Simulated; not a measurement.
**CO (singlet): correlated methods under varied settings at distance O1–C2 = 1.019 Å**

Aim: run CO (singlet) at one geometry under a spread of methods and options, and see what each costs and gives.

Computed with an electronic-structure code, Gaussian basis. Level: the settings change from run to run.

22 further runs of the same task are left out: 15 that didn't finish, 7 set aside as unsound or not needed.

### Step 1. The system

The geometry derives from a PBE0/def2-TZVP stationary point (not a proven minimum). One bond is set to the value named and the two fragments are kept rigid.

2 atoms, charge 0, spin multiplicity 1.

Atoms are counted from 1 here; the program's logs count them from 0.

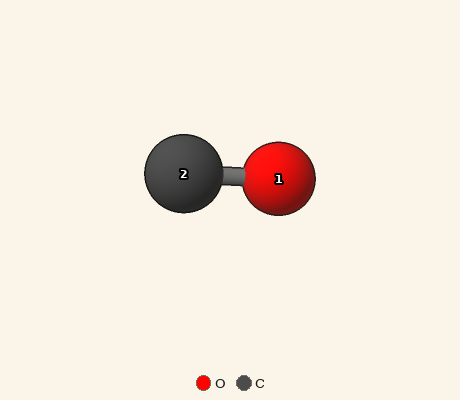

The geometry (oxygen red, carbon dark grey); atoms are numbered from 1 in the order of the file.

### Step 2. CASSCF(4,2)/6-31G

in.yaml reads:

```yaml
crystal:
  periodic: [false, false, false]
  atoms:
    - {symbol: O, position_ang: [0.000000, 0.000000, 0.000000]}
    - {symbol: C, position_ang: [0.000000, 0.000000, 1.019000]}
basis:
  gaussian: {orbitals: 6-31G, point_charges: [{charge: -0.50, position_ang: [3.296, -0.725, -0.136]}]}
correlation: {active_space: {window: {electrons: 4, orbitals: 2}}}
```

Started as:

```sh
$ dft run in.yaml --threads 1 --pin off --events-out ev --progress --plain --max-ram 2393MiB
```

Log:

```text
Functional definition: HF
  name "HF"
  cite "Fock, Z. Phys. 61, 126 (1930) doi:10.1007/BF01340294"
  parent pbe
  exchange = exact_x
  correlation = 0
205 factors; integrals over basis functions are off by at most 1.6e-4 eV
mean field evaluation 1: about -3063.9568 eV, gradient 2.1e1 eV
mean field evaluation 2: about -3063.9773 eV, gradient 2.1e1 eV
mean field evaluation 4: about -3064.8092 eV, gradient 1.3e0 eV
mean field evaluation 8: about -3064.8144 eV, gradient 1.0e-3 eV
a density is far from that of the atoms, so the factors are made again for it
224 factors; integrals over basis functions are off by at most 3.9e-5 eV
mean field evaluation 16: about -3064.8145 eV, gradient 2.4e-6 eV
mean field -3064.81451402 eV, -112.6298559843 hartree, gradient 2.4e-6 eV, S^2 0.000000; 1 other end points of the search recorded, 0 dependent functions left out
reference -3064.81451402 eV, -112.6298559843 hartree; 7, 7 occupied and 11, 11 virtual orbitals, 224 factors
state -3064.81451402 eV, -112.6298559843 hartree
Total energy: -3064.81451402 eV, -112.6298559843 hartree
```

Run time: 0.15 s. Hardware: 1 thread of Arm Neoverse V2, shared host.

From the report: 1 determinant; active occupations 2.00, 2.00. With so small a space the active step adds no correlation: the energy is the mean field's.

### Step 3. CCSD(T) on UHF/6-31G

in.yaml reads:

```yaml
crystal:
  periodic: [false, false, false]
  atoms:
    - {symbol: O, position_ang: [0.000000, 0.000000, 0.000000]}
    - {symbol: C, position_ang: [0.000000, 0.000000, 1.019000]}
basis:
  gaussian: {orbitals: 6-31G}
magnetization: {spin_polarized: true, initial_magnetization: 0}
correlation: {method: ccsd_t, electrons: outside_noble_gas}
accuracy: high
```

The command is unchanged.

Log, cut to the lines that bear on the results:

```text
Functional definition: HF
  name "HF"
  cite "Fock, Z. Phys. 61, 126 (1930) doi:10.1007/BF01340294"
  parent pbe
[...]
354 factors; integrals over basis functions are off by at most 3.0e-9 eV
[...]
mean field -3064.76192572 eV, -112.6279234001 hartree, gradient 2.7e-8 eV, S^2 0.000000; 0 other end points of the search recorded, 0 dependent functions left out
2 core orbitals not correlated: weight in the atoms' cores, before any rotation towards them, 1.000 or more for the frozen orbitals, at most 0.000 for the correlated occupied ones
reference -3064.76192572 eV, -112.6279234001 hartree; 5, 5 occupied and 11, 11 virtual orbitals, 354 factors
second order -5.17277673 eV of doubles, -0.00000000 eV of singles
cycle   1  -4.95375803 eV  change    2.2e-1 eV  update   7.6e-2
[...]
cycle  18  -5.20665187 eV  change  -3.7e-10 eV  update  2.6e-10
perturbative correction -0.16184603 eV, -0.0059477321 hartree
Total energy: -3070.13042363 eV, -112.8252120593 hartree
```

It took 0.33 s on 1 thread of Arm Neoverse V2, shared host.

From the report: ⟨S²⟩ of the determinant 0.000 (pure singlet: 0.00); correlation -5.3685 eV; T1 0.015; largest double amplitude 0.07.

### Step 4. BCCD(T)/aug-cc-pVDZ

in.yaml reads:

```yaml
crystal:
  periodic: [false, false, false]
  atoms:
    - {symbol: O, position_ang: [0.000000, 0.000000, 0.000000]}
    - {symbol: C, position_ang: [0.000000, 0.000000, 1.019000]}
basis:
  gaussian: {orbitals: aug-cc-pVDZ, fitting: {mean_field: def2-universal-jkfit}}
magnetization: {spin_polarized: true, initial_magnetization: 0}
hamiltonian: {xc: {name: PBE0}}
correlation: {method: bccd_t, electrons: all}
output: {forces: true}
```

Same command.

Log, cut to the lines that bear on the results:

```text
Functional definition: PBE0
  name "PBE0"
  cite "Adamo & Barone, J. Chem. Phys. 110, 6158 (1999) doi:10.1063/1.478522"
  cite "Perdew, Burke & Ernzerhof, Phys. Rev. Lett. 77, 3865 (1996) doi:10.1103/PhysRevLett.77.3865"
  parent pbe
[...]
152 factors; integrals over basis functions are off by at most 2.2e-1 eV
[...]
mean field -3079.31279849 eV, -113.1626581114 hartree, gradient 1.3e-6 eV, S^2 0.000000; 0 other end points of the search recorded, 0 dependent functions left out
reference -3067.28083244 eV, -112.7204915145 hartree; 7, 7 occupied and 39, 39 virtual orbitals, 152 factors
second order -8.01254359 eV of doubles, -0.16368666 eV of singles
cycle   1  -7.92075800 eV  change    2.5e-1 eV  update   7.6e-2
[...]
cycle   9  -8.20678712 eV  change    9.6e-7 eV  update   2.6e-6
perturbative correction -0.28508490 eV, -0.0104766769 hartree
[...]
Total energy: -3075.77270446 eV, -113.0325620554 hartree
Atom 0 at     0.000000     0.000000     0.000000 Å, force    -0.000000    -0.000000   -22.820563 eV/Å
Atom 1 at     0.000000     0.000000     1.019000 Å, force     0.000000     0.000000    22.820563 eV/Å
Dipole moment:     0.000000     0.000000    -0.101818 e Å
```

It took 4.8 s on 1 thread of Arm Neoverse V2, shared host.

From the report: ⟨S²⟩ of the determinant 0.000 (pure singlet: 0.00); correlation -8.4919 eV; largest double amplitude 0.04.

### Step 5. CCSDT(Q) on RHF/def2-SVP

in.yaml reads:

```yaml
crystal:
  periodic: [false, false, false]
  atoms:
    - {symbol: O, position_ang: [0.000000, 0.000000, 0.000000]}
    - {symbol: C, position_ang: [0.000000, 0.000000, 1.019000]}
basis:
  gaussian: {orbitals: def2-SVP}
magnetization: {spin_polarized: false}
hamiltonian: {pseudopotentials: {relativity: scalar}}
correlation: {method: ccsdt_q, electrons: all}
scf: {lower_state_search: full}
output: {forces: true}
```

The command is unchanged.

Log, cut to the lines that bear on the results:

```text
Functional definition: HF
  name "HF"
  cite "Fock, Z. Phys. 61, 126 (1930) doi:10.1007/BF01340294"
  parent pbe
[...]
466 factors; integrals over basis functions are off by at most 2.0e-7 eV
[...]
mean field -3066.28188572 eV, -112.6837808998 hartree, gradient 1.0e-6 eV, S^2 0.000000; 0 other end points of the search recorded, 0 dependent functions left out
reference -3066.28188572 eV, -112.6837808998 hartree; 7, 7 occupied and 21, 21 virtual orbitals, 466 factors
second order -7.46222612 eV of doubles, -0.00000000 eV of singles
cycle   1  -7.46507568 eV  change   -2.8e-3 eV  update   7.9e-2
[...]
cycle  11  -7.96764126 eV  change    6.0e-7 eV  update   8.0e-7
perturbative correction -0.02151028 eV, -0.0007904881 hartree
[...]
Total energy: -3074.27103727 eV, -112.9773768037 hartree
Relativity: scalar
Atom 0 at     0.000000     0.000000     0.000000 Å, force    -0.000000    -0.000000   -22.434252 eV/Å
Atom 1 at     0.000000     0.000000     1.019000 Å, force    -0.000000    -0.000000    22.434252 eV/Å
Dipole moment:     0.000000     0.000000    -0.119473 e Å
```

It took 26 s on 1 thread of Arm Neoverse V2, shared host; peak memory 0.32 GiB.

From the report: correlation -7.9892 eV; T1 0.011; largest double amplitude 0.07.

### Step 6. All runs side by side

Where basis and cores are those of an earlier FCI/6-31G run (-3070.1565 eV), and the state is the same kind, the miss against it is given.

```csv
level,correlated,functions,energy (eV),from FCI (meV),time
"CASSCF(4,2)/6-31G (beside a point charge)",,18,-3064.8145,,0.15 s
CCSD(T) on UHF/6-31G,outside noble gas,18,-3070.1304,26.1,0.33 s
BCCD(T)/aug-cc-pVDZ (on PBE0 orbitals),all,46,-3075.7727,,4.8 s
CCSDT(Q) on RHF/def2-SVP (relativity set),all,28,-3074.2710,,26 s
```

### Step 7. Summary of results

| quantity | value |
| --- | --- |
| runs | 4 |
| quickest | CASSCF(4,2)/6-31G (beside a point charge), 0.15 s |
| slowest | CCSDT(Q) on RHF/def2-SVP (relativity set), 26 s |

**Reading.** Total energies in different bases, with other cores or another treatment of relativity can't be set against each other. CCSDT(Q) on RHF/def2-SVP (relativity set) took 174 times as long as CASSCF(4,2)/6-31G (beside a point charge); the jobs differ in more than the method.
